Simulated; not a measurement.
# NaH: a jump into a vacancy on the H sites, part 3 of 4

Aim: for NaH, find the energy that an atom of H needs to jump into a neighbouring vacancy.

DFT PBE, scalar-relativistic, plane waves, PAW. Earlier steps stand in the parts before.

**5. Relaxing the state after the jump**

input.yaml reads:

```yaml
crystal:
  lattice:
    - [-4.832080635, -4.832080635, 0.0]
    - [0.0, -4.832080635, 4.832080635]
    - [-4.832080635, 0.0, 4.832080635]
  atoms:
    - { symbol: Na, position: [0.5, 0.5, 0.0] }
    - { symbol: Na, position: [0.0, 0.5, 0.0] }
    - { symbol: Na, position: [0.5, 0.0, 0.0] }
    - { symbol: Na, position: [0.0, 0.0, 0.0] }
    - { symbol: Na, position: [0.5, 0.5, 0.5] }
    - { symbol: Na, position: [0.0, 0.5, 0.5] }
    - { symbol: Na, position: [0.5, 0.0, 0.5] }
    - { symbol: Na, position: [0.0, 0.0, 0.5] }
    - { symbol: H, position: [-0.25, 0.25, 0.25] }
    - { symbol: H, position: [0.75, 0.75, 0.25] }
    - { symbol: H, position: [0.25, 0.75, 0.25] }
    - { symbol: H, position: [0.75, 0.25, 0.75] }
    - { symbol: H, position: [0.25, 0.25, 0.75] }
    - { symbol: H, position: [0.75, 0.75, 0.75] }
    - { symbol: H, position: [0.25, 0.75, 0.75] }
total_charge: 1
basis:
  ecutwfc: 420
kpoints:
  mp_grid: { grid: [4, 4, 4] }
hamiltonian:
  xc: pbe
scf:
  occupations: { method: gaussian, width: 0.05 }
output:
  forces: true
  stress: true
  eigenvalues: true
  write_density: true
  write_potential: true
  elf: true
  volumetric_format: npy
relax:
  adjacent_minimum: "off"
  f_tol: 0.02
  max_steps: 50
```

On the command line:

```sh
$ dft run input.yaml --threads 4 --pin off --max-ram 9216MiB --backend cpu --events-out ev --progress --plain --runs-dir out
```

The log of the run:

```text
Warning: output.stress: scf.convergence.dr2_threshold = 1e-7 eV (the SCF's general default) is looser than the 1.5e-9 eV advised for a printed stress (1e-10 eV for each atom of the cell: 15). What an SCF threshold leaves in a stress goes as its square root, and in the free energy as the threshold itself, and one threshold admits the most on a small cell: of the crystals measured, under no hybrid functional and no lock of the moments, on runs that ended without the residual-converged pass, on stresses that held no estimate of that error, the worst erred by over 100 MPa in a component at 1e-7 eV an atom and by under 5 at 1e-10. Every solve of this run answers to scf.convergence.dr2_threshold, and the tensor of one is reported: a single SCF on the reported geometry and on this run's grids (its basis.xc_grid and basis.ecutrho_ratio typed), with scf.convergence.dr2_threshold at 1.5e-9 eV or tighter, prints it and tightens no other solve. Else set scf.convergence.dr2_threshold to 1.5e-9 eV or tighter. The threshold is an SCF's pass mark: one that does not reach it within its budget of iterations ends unconverged, or closes short of it on a stop that the run arms, and scf.convergence.dr2_threshold's page says what that costs each kind of run
Warning: RAYON_NUM_THREADS=4 ignored (pool sized by the plan → 4); use --threads N
Engine: dft, x86_64-unknown-linux-gnu
Pseudopotentials: kind: paw
Pseudopotential: Na, paw, valence charge 9, recommended cutoff 420 eV (normal), Na.paw
Pseudopotential: H, paw, valence charge 1, recommended cutoff 420 eV (normal), H.paw
Functional definition: PBE
  parameter kappa = 0.804
  parameter beta = 0.06672455060314922
  exchange = pbe_x(kappa = kappa, mu = beta*pi^2/3)
  correlation = pbe_c(beta = beta)
Crystal: 15 atoms, lattice volume = 225.649 Å³
Basis set: ecut = 420 eV, 4477 PW (Γ), exchange–correlation on 96×96×96 points (8 copies of the dense FFT grid, shifted against one another)
Bands: 54, of which v1, the nominal top of the filled ones, is band 39 counted from 1 (38 counted from 0)
Symmetry: 48 space group operations
Space group: Fm-3m (ITA 225), of the structure as read, at distance tolerance 6.1e-5 Å
k-points: 8 of 64
Non-local potential: Na, projectors of the file, l = 0: 3, l = 1: 2, l = 2: 1
Non-local potential: H, projectors of the file, l = 0: 2, l = 1: 1
PAW form: soft (Blöchl's): semilocal exchange-correlation on the pseudo side does not see the compensation charge
PAW one-centre angular grid: Na, 110 points (default); XC on 64 Gauss nodes
PAW one-centre angular grid: H, 110 points (default); XC on 64 Gauss nodes
Initial density: superposition of atomic densities (neutral atoms scaled as one to the charged cell's electrons: chi_scale 0, normalization atom), corrected by the library's trained network
Initial wavefunctions: pseudopotential atomic-orbital guess
Functional: x = pbe(κ = 0.804, μ = 0.2195149727645171), c = pbe(β = 0.06672455060314922)
SCF iter   1: F=—  HF=-12008.309970 eV  |F-HF|=—  |Δ(HF+E_count)|=         —  Δρ=3.09e-2  dr2=1.89e0  ethr=1.77e-3  ⟨swp⟩=7.0  Hψ=1795  notcnv=0  defer=18
preconditioner: auto → Resta (q_TF=auto, 2.286 Å⁻¹)  ε∞=2.5  [insulator: Δε(μ)=2.269 eV  Ē_g=7.585 eV  σ=0.050 eV  W_gap=1.00  n_scr=58 (ndim 8)  ℏωp=9.2 eV  f_vac=0.000  D(μ)=0.00/eV (n_scr^D=0)  ε∞_Penn≈2.5]
SCF iter   2: F=—  HF=-12007.531061 eV  |F-HF|=—  |Δ(HF+E_count)|=   7.79e-1  Δρ=1.02e-2  dr2=4.29e-1  ethr=1.77e-3  ⟨swp⟩=2.0  Hψ=815  notcnv=0  defer=56
SCF iter   3: F=—  HF=-12007.381911 eV  |F-HF|=—  |Δ(HF+E_count)|=   1.49e-1  Δρ=2.92e-3  dr2=5.45e-2  ethr=5.50e-4  ⟨swp⟩=3.2  Hψ=667  notcnv=0  defer=56
SCF iter   4: F=—  HF=-12007.378835 eV  |F-HF|=—  |Δ(HF+E_count)|=   3.08e-3  Δρ=6.48e-4  dr2=1.74e-3  ethr=6.99e-5  ⟨swp⟩=2.9  Hψ=680  notcnv=0  defer=56
SCF iter   5: F=—  HF=-12007.380200 eV  |F-HF|=—  |Δ(HF+E_count)|=   1.36e-3  Δρ=1.35e-4  dr2=4.50e-5  ethr=2.23e-6  ⟨swp⟩=2.1  Hψ=539  notcnv=0  defer=56
SCF iter   6: F=-12007.380255 eV  HF=-12007.380256 eV  |F-HF|=4.81e-7  |Δ(HF+E_count)|=   5.59e-5  Δρ=5.33e-5  dr2=3.81e-6  ethr=1.28e-8  ⟨swp⟩=17.9  Hψ=4131  notcnv=0
SCF 1 converged in 6 iterations: F = -12007.380255 eV  dr2 = 3.81e-6
relax step   1: F+E_penalty+E_count = -12007.38025519 eV  Δ(F+E_penalty+E_count) = +0.000e0 eV  max|allowed force component| = 7.211e-1 eV/Å  Δτ_max = 0.0000 Å  (6 SCF iters, dr2 threshold 1.00e-5 eV, accepted)
Initial density: handed on by an earlier stage of this run
Initial wavefunctions: those handed on with the density
iter 1 solved again at ethr=1.96e-4 eV; its pass at ethr=3.10e-3 eV (dr2=1.53e-1 eV) is discarded
SCF iter   1: F=—  HF=-12007.723755 eV  |F-HF|=—  |Δ(HF+E_count)|=         —  Δρ=9.94e-3  dr2=1.57e-1  ethr=1.96e-4  ⟨swp⟩=1.0  Hψ=1691  notcnv=0  defer=45
preconditioner: auto → Resta (q_TF=auto, 2.286 Å⁻¹)  ε∞=2.4  [insulator: Δε(μ)=3.126 eV  Ē_g=7.891 eV  σ=0.050 eV  W_gap=1.00  n_scr=58 (ndim 8)  ℏωp=9.2 eV  f_vac=0.092  D(μ)=0.00/eV (n_scr^D=0)  ε∞_Penn≈2.4]
SCF iter   2: F=—  HF=-12007.687718 eV  |F-HF|=—  |Δ(HF+E_count)|=   3.60e-2  Δρ=4.99e-3  dr2=4.14e-2  ethr=1.96e-4  ⟨swp⟩=2.0  Hψ=458  notcnv=0  defer=45
SCF iter   3: F=—  HF=-12007.677733 eV  |F-HF|=—  |Δ(HF+E_count)|=   9.98e-3  Δρ=4.32e-4  dr2=2.23e-4  ethr=5.31e-5  ⟨swp⟩=2.0  Hψ=696  notcnv=0  defer=45
SCF iter   4: F=—  HF=-12007.678175 eV  |F-HF|=—  |Δ(HF+E_count)|=   4.42e-4  Δρ=1.38e-4  dr2=4.72e-5  ethr=2.85e-7  ⟨swp⟩=2.0  Hψ=807  notcnv=0  defer=60
SCF iter   5: F=—  HF=-12007.678374 eV  |F-HF|=—  |Δ(HF+E_count)|=   1.99e-4  Δρ=6.49e-5  dr2=1.42e-5  ethr=4.17e-8  ⟨swp⟩=17.5  Hψ=3609  notcnv=0
SCF iter   6: F=-12007.678447 eV  HF=-12007.678441 eV  |F-HF|=5.57e-6  |Δ(HF+E_count)|=   6.73e-5  Δρ=1.66e-5  dr2=1.41e-6  ethr=1.82e-8  ⟨swp⟩=9.0  Hψ=2903  notcnv=0
SCF 2 converged in 6 iterations: F = -12007.678447 eV  dr2 = 1.41e-6
relax step   2: F+E_penalty+E_count = -12007.67844694 eV  Δ(F+E_penalty+E_count) = -2.982e-1 eV  max|allowed force component| = 2.484e-1 eV/Å  Δτ_max = 0.1950 Å  (6 SCF iters, dr2 threshold 3.25e-5 eV, accepted)
SCF iter   1: F=—  HF=-12007.712880 eV  |F-HF|=—  |Δ(HF+E_count)|=         —  Δρ=2.02e-3  dr2=6.44e-3  ethr=7.68e-5  ⟨swp⟩=4.5  Hψ=1140  notcnv=0  defer=59
preconditioner: auto → Resta (q_TF=auto, 2.286 Å⁻¹)  ε∞=2.4  [insulator: Δε(μ)=2.664 eV  Ē_g=7.769 eV  σ=0.050 eV  W_gap=1.00  n_scr=58 (ndim 8)  ℏωp=9.2 eV  f_vac=0.082  D(μ)=0.00/eV (n_scr^D=0)  ε∞_Penn≈2.4]
SCF iter   2: F=—  HF=-12007.711453 eV  |F-HF|=—  |Δ(HF+E_count)|=   1.43e-3  Δρ=1.02e-3  dr2=1.65e-3  ethr=8.25e-6  ⟨swp⟩=1.1  Hψ=505  notcnv=0  defer=59
SCF iter   3: F=—  HF=-12007.711053 eV  |F-HF|=—  |Δ(HF+E_count)|=   4.00e-4  Δρ=7.42e-5  dr2=1.31e-5  ethr=2.11e-6  ⟨swp⟩=2.0  Hψ=609  notcnv=0  defer=59
SCF iter   4: F=-12007.711094 eV  HF=-12007.711087 eV  |F-HF|=6.93e-6  |Δ(HF+E_count)|=   3.48e-5  Δρ=2.68e-5  dr2=2.80e-6  ethr=4.94e-9  ⟨swp⟩=14.4  Hψ=3465  notcnv=0
SCF 3 converged in 4 iterations: F = -12007.711094 eV  dr2 = 2.80e-6
relax step   3: F+E_penalty+E_count = -12007.71109437 eV  Δ(F+E_penalty+E_count) = -3.265e-2 eV  max|allowed force component| = 3.929e-2 eV/Å  Δτ_max = 0.0381 Å  (4 SCF iters, dr2 threshold 3.86e-6 eV, accepted)
SCF iter   1: F=—  HF=-12007.712151 eV  |F-HF|=—  |Δ(HF+E_count)|=         —  Δρ=4.21e-4  dr2=2.74e-4  ethr=3.51e-6  ⟨swp⟩=3.8  Hψ=957  notcnv=0  defer=59
preconditioner: auto → Resta (q_TF=auto, 2.286 Å⁻¹)  ε∞=2.4  [insulator: Δε(μ)=2.679 eV  Ē_g=7.773 eV  σ=0.050 eV  W_gap=1.00  n_scr=58 (ndim 8)  ℏωp=9.2 eV  f_vac=0.082  D(μ)=0.00/eV (n_scr^D=0)  ε∞_Penn≈2.4]
SCF iter   2: F=—  HF=-12007.712116 eV  |F-HF|=—  |Δ(HF+E_count)|=   3.49e-5  Δρ=2.13e-4  dr2=7.04e-5  ethr=3.51e-7  ⟨swp⟩=1.1  Hψ=506  notcnv=0  defer=59
SCF iter   3: F=—  HF=-12007.711998 eV  |F-HF|=—  |Δ(HF+E_count)|=   1.19e-4  Δρ=1.88e-5  dr2=1.49e-6  ethr=9.03e-8  ⟨swp⟩=2.0  Hψ=611  notcnv=0  defer=59
SCF iter   4: F=—  HF=-12007.712003 eV  |F-HF|=—  |Δ(HF+E_count)|=   5.04e-6  Δρ=6.39e-6  dr2=2.58e-7  ethr=1.92e-9  ⟨swp⟩=2.0  Hψ=612  notcnv=0  defer=59
SCF iter   5: F=-12007.712003 eV  HF=-12007.712003 eV  |F-HF|=2.60e-9  |Δ(HF+E_count)|=   6.77e-7  Δρ=3.45e-6  dr2=2.48e-8  ethr=1.28e-10  ⟨swp⟩=13.4  Hψ=2805  notcnv=0
SCF 4 converged in 5 iterations: F = -12007.712003 eV  dr2 = 2.48e-8
relax step   4: F+E_penalty+E_count = -12007.71200323 eV  Δ(F+E_penalty+E_count) = -9.089e-4 eV  max|allowed force component| = 1.487e-3 eV/Å  Δτ_max = 0.0078 Å  (5 SCF iters, accepted)
SCF converged after 5 iterations
Free energy (F): -12007.712003 eV
Harris-Foulkes:  -12007.712003 eV  (|F-HF|=2.60e-9)
Internal energy: -12007.712003 eV  (E = F + TS)
E sigma→0 (E₀):  -12007.712003 eV
Fermi energy:    2.388277 eV
--- Per-component energies (eV) ---
  E_band       = -1808.931779
  E_kinetic    = 1054.751024
  E_local      = -10775.485881  (includes V_loc(G=0)·N_el)
  E_nonlocal   = 929.848887
  E_hartree    = 3890.100514
  E_xc         = -370.257375
  E_vxc        = -476.081392  (∫ρ·V_xc dr)
  E_paw        = -2107.981031  (= ΣΔE_a)
  E_vpaw       = -322.166021  (= ΣTr[D̂ρ^β])
  E_aug_tail   = -0.007212  (compensation charges beyond the density's cutoff)
  E_ewald      = -4628.680930
  E_smearing   = -0.000000  (= −TS)
  E_closure    = -0.000000  (closes the sum)
  E_deformation_potential = 9.165031  (in the stress; not in F)
  Σ components = -12007.712003   (vs F -12007.712003, Δ=0.00e0)
--- Forces (eV/Å), atoms counted from 1 ---
  atom   1  Na     0.00000000    -0.00148693    -0.00000000
  atom   2  Na     0.00148693     0.00000000     0.00000000
  atom   3  Na     0.00000000    -0.00000000    -0.00148693
  atom   4  Na    -0.00000000     0.00000000    -0.00000000
  atom   5  Na    -0.00000000     0.00000000     0.00000000
  atom   6  Na     0.00000000     0.00000000     0.00148693
  atom   7  Na    -0.00148693    -0.00000000     0.00000000
  atom   8  Na    -0.00000000     0.00148693     0.00000000
  atom   9  H     -0.00000000    -0.00000000    -0.00000000
  atom  10  H     -0.00000000     0.00000000     0.00000000
  atom  11  H      0.00000000     0.00000000    -0.00000000
  atom  12  H      0.00000000     0.00000000     0.00000000
  atom  13  H     -0.00000000     0.00000000    -0.00000000
  atom  14  H     -0.00000000    -0.00000000    -0.00000000
  atom  15  H     -0.00000000    -0.00000000    -0.00000000
  max |Σ_I F_I| component: 2.39e-18 eV/Å
--- Stress (GPa, compression-positive) ---
        3.355561      -0.000000       0.000000
       -0.000000       3.355561      -0.000000
        0.000000       0.000000       3.355561
  P = ⅓ Tr σ = 3.3556 GPa (33.556 kbar)
--- Band table (eV; the first three rows and the last of 8) ---
  k-point 0: bands = ["-49.4223", "-49.4163", "-49.4163", "-49.4163", "-49.4134", "-49.4134", "-48.8816", "-48.8816", "-21.4544", "-21.4034", "-21.4034", "-21.4034", "-21.3579", "-21.3579", "-21.3568", "-21.3568", "-21.3568", "-21.3150", "-21.3150", "-21.3150", "-21.3126", "-21.3126", "-21.3126", "-21.2912", "-21.2912", "-21.2912", "-20.8084", "-20.8084", "-20.8084", "-20.8074", "-20.8074", "-20.8074", "-2.4640", "0.1555", "0.1839", "0.1839", "0.1839", "0.8615", "0.8615", "4.7699", "4.7699", "4.7699", "4.9378", "4.9468", "5.7084", "5.7084", "5.7084", "11.0579", "11.0579", "11.0579", "11.5449", "11.6074", "11.6074", "11.6074"]
  k-point 1: bands = ["-49.4219", "-49.4168", "-49.4161", "-49.4161", "-49.4136", "-49.4136", "-48.8816", "-48.8816", "-21.4483", "-21.4064", "-21.3980", "-21.3980", "-21.3614", "-21.3614", "-21.3525", "-21.3520", "-21.3520", "-21.3190", "-21.3190", "-21.3183", "-21.3125", "-21.3117", "-21.3117", "-21.2944", "-21.2944", "-21.2936", "-20.8093", "-20.8087", "-20.8085", "-20.8085", "-20.8078", "-20.8078", "-2.2085", "-0.4196", "0.1369", "0.2332", "0.2332", "0.6990", "0.6990", "4.1013", "5.1695", "5.1695", "5.3939", "5.9512", "6.0840", "6.0840", "6.7332", "9.2751", "9.2751", "9.4070", "10.4022", "10.4022", "10.4372", "11.5130"]
  k-point 2: bands = ["-49.4213", "-49.4173", "-49.4158", "-49.4158", "-49.4139", "-49.4139", "-48.8816", "-48.8816", "-21.4409", "-21.4107", "-21.3908", "-21.3908", "-21.3667", "-21.3667", "-21.3461", "-21.3450", "-21.3450", "-21.3262", "-21.3257", "-21.3257", "-21.3095", "-21.3095", "-21.3092", "-21.2984", "-21.2984", "-21.2970", "-20.8101", "-20.8101", "-20.8084", "-20.8084", "-20.8084", "-20.8084", "-1.6344", "-1.2686", "0.1138", "0.4118", "0.4118", "0.4146", "0.4146", "3.7998", "6.0393", "6.0393", "6.1119", "6.1220", "6.1220", "6.7452", "8.2897", "8.5038", "8.7915", "8.7915", "8.8231", "8.8231", "9.0540", "10.1707"]
  k-point 7: bands = ["-49.4210", "-49.4166", "-49.4163", "-49.4163", "-49.4141", "-49.4137", "-48.8816", "-48.8816", "-21.4360", "-21.4003", "-21.3950", "-21.3950", "-21.3694", "-21.3635", "-21.3474", "-21.3474", "-21.3368", "-21.3216", "-21.3216", "-21.3179", "-21.3165", "-21.3160", "-21.3160", "-21.3056", "-21.2972", "-21.2972", "-20.8107", "-20.8104", "-20.8090", "-20.8090", "-20.8086", "-20.8085", "-1.1257", "-0.9192", "-0.9192", "-0.3953", "0.4895", "0.6971", "0.6971", "3.7712", "6.6017", "6.6559", "6.6559", "6.7565", "7.4420", "7.4475", "7.4509", "7.4509", "7.8046", "7.9815", "7.9815", "10.2258", "10.2992", "10.2992"]
--- Relaxed structure (4 steps of the walk, 4 accepted, 0 SCFs on fresh bases) ---
  F+E_penalty+E_count = -12007.71200323 eV   max|allowed force component| = 1.487e-3 eV/Å
  atoms:
    - { symbol: Na, position: [0.5154256532785046, 0.5154256532785046, -0.015425653278504647] }
    - { symbol: Na, position: [-0.01542565327850462, 0.5154256532785046, -0.015425653278504647] }
    - { symbol: Na, position: [0.5154256532785046, -0.01542565327850463, -0.01542565327850463] }
    - { symbol: Na, position: [2.3933423398218052e-20, -3.3506792757505756e-19, 3.1113450417683903e-19] }
    - { symbol: Na, position: [0.5, 0.5, 0.5] }
    - { symbol: Na, position: [-0.015425653278504647, 0.5154256532785046, 0.5154256532785046] }
    - { symbol: Na, position: [0.5154256532785046, -0.015425653278504647, 0.5154256532785046] }
    - { symbol: Na, position: [-0.01542565327850462, -0.015425653278504647, 0.5154256532785046] }
    - { symbol: H, position: [-0.25, 0.25, 0.25] }
    - { symbol: H, position: [0.75, 0.7499999999999999, 0.2500000000000001] }
    - { symbol: H, position: [0.25, 0.75, 0.25] }
    - { symbol: H, position: [0.75, 0.2500000000000001, 0.7499999999999999] }
    - { symbol: H, position: [0.25, 0.25, 0.75] }
    - { symbol: H, position: [0.7499999999999999, 0.7499999999999999, 0.7499999999999999] }
    - { symbol: H, position: [0.2500000000000001, 0.7499999999999999, 0.7499999999999999] }
```

It took 5.4 s on 4 threads of Intel Xeon Platinum 8375C at 2.90GHz (Ice Lake), shared host; peak memory 0.67 GiB.

Relaxation path:

```csv
step,E - E(step 1) (eV/cell),largest force component (eV/Å)
1,0.0000,0.7211
2,-0.2982,0.2484
3,-0.3308,0.0393
4,-0.3317,0.0015
```

Step 1 is the start.

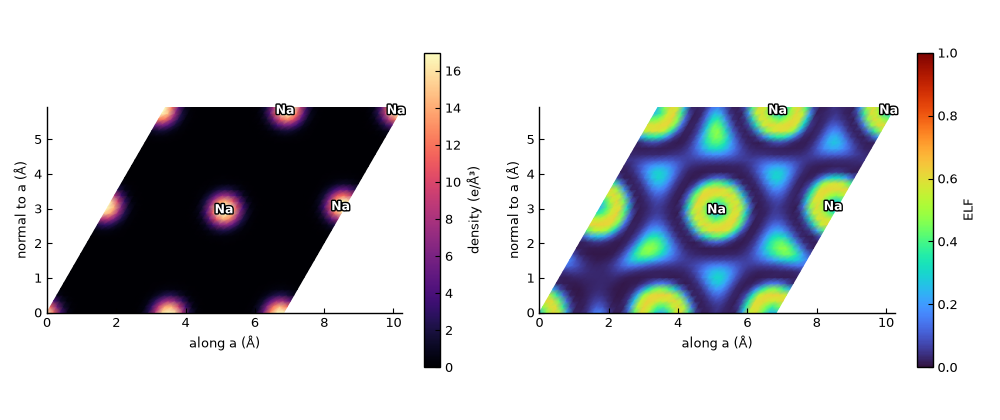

Density (left) and ELF (right) in a lattice plane of the grid's cell (edges 6.83 and 6.83 Å, at 0.500 of the third edge), which holds Na. Only atoms in the plane are labelled; the density scale stops at 16.97 e/Å³. Both are smooth fields of the valence electrons: close to the nuclei they are not physical.

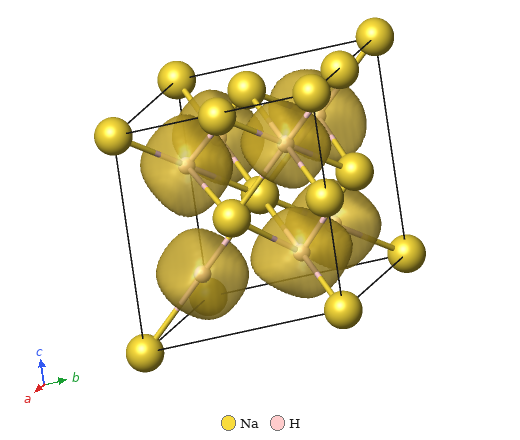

Surface of ELF = 0.85, drawn in one cell.

Maxima of ELF outside the ion cores: 1.00 at H.

**6. Changing settings: mp_grid.shift [0.5, 0.5, 0.5]**

Edit input.yaml of step 5 so:

```diff
@@ -25,3 +25,3 @@
 kpoints:
-  mp_grid: { grid: [4, 4, 4] }
+  mp_grid: { grid: [4, 4, 4], shift: [0.5, 0.5, 0.5] }
 hamiltonian:
@@ -32,8 +32,4 @@
   forces: true
+  eigenvalues: true
   stress: true
-  eigenvalues: true
-  write_density: true
-  write_potential: true
-  elf: true
-  volumetric_format: npy
 relax:
```

On the command line:

```sh
$ dft run input.yaml --threads 4 --pin off --max-ram 9216MiB --backend cpu --events-out ev --progress --plain --runs-dir out
```

The log of the run, cut to the lines that bear on the results:

```text
Warning: crystal.symmetry: narrowed to the stabiliser of the k-point mesh — unitary ops 48 → 12; excluded 36 operations that carry a point of the 4×4×4 mesh (shift [0.5, 0.5, 0.5]) off the mesh (the run samples exactly the mesh kpoints.mp_grid names, as under crystal.symmetry.detect: [...]
Warning: output.stress: scf.convergence.dr2_threshold = 1e-7 eV (the SCF's general default) is looser than the 1.5e-9 eV advised for a printed stress (1e-10 eV for each atom of the cell: 15). What an SCF threshold leaves in a stress goes as its square root, and in the free energy as the [...]
Warning: RAYON_NUM_THREADS=4 ignored (pool sized by the plan → 4); use --threads N
[...]
[... 1 set-up line as earlier in the session ...]
[...]
    - { symbol: Na, position: [0.49999989322345256, 0.49999989322345256, 0.49999989322345256] }
    - { symbol: Na, position: [-0.01550764070626881, 0.5155073061769545, 0.5155073061769545] }
    - { symbol: Na, position: [0.5155073061769545, -0.015507640706268783, 0.5155073061769545] }
    - { symbol: Na, position: [-0.01550730617695456, -0.01550730617695456, 0.5155076407062689] }
    - { symbol: H, position: [-0.25, 0.25, 0.25] }
    - { symbol: H, position: [0.75, 0.7499999999999999, 0.2500000000000001] }
    - { symbol: H, position: [0.25, 0.75, 0.25] }
    - { symbol: H, position: [0.75, 0.2500000000000001, 0.7499999999999999] }
    - { symbol: H, position: [0.25, 0.25, 0.75] }
    - { symbol: H, position: [0.7499999999999999, 0.7499999999999999, 0.7499999999999999] }
    - { symbol: H, position: [0.2500000000000001, 0.7499999999999999, 0.7499999999999999] }
```

It took 6.3 s on 4 threads of Intel Xeon Platinum 8375C at 2.90GHz (Ice Lake), shared host; peak memory 0.68 GiB.

| run | ending | energy change | pressure (GPa) | gap (eV) | force (eV/Å) | cycles | time |
| --- | --- | --- | --- | --- | --- | --- | --- |
| step 5 | converged | 0 | 3.4 | 2.70 | 0.00 | - | 5.4 s |
| variant | converged | 0.0 meV/atom | 3.4 | 2.77 | 0.00 | - | 6.3 s |

Changing the k-point mesh moves the energy by 0.0 meV/atom, and the gap on the mesh goes from 2.70 to 2.77 eV. Sampling errors of the energy have no fixed sign. The relaxations can also end on different shapes, since the mesh sets the symmetry kept. A gap read on a mesh depends on which points the mesh holds, and a coarse mesh shifts the density too.

[end of part 3 of 4]
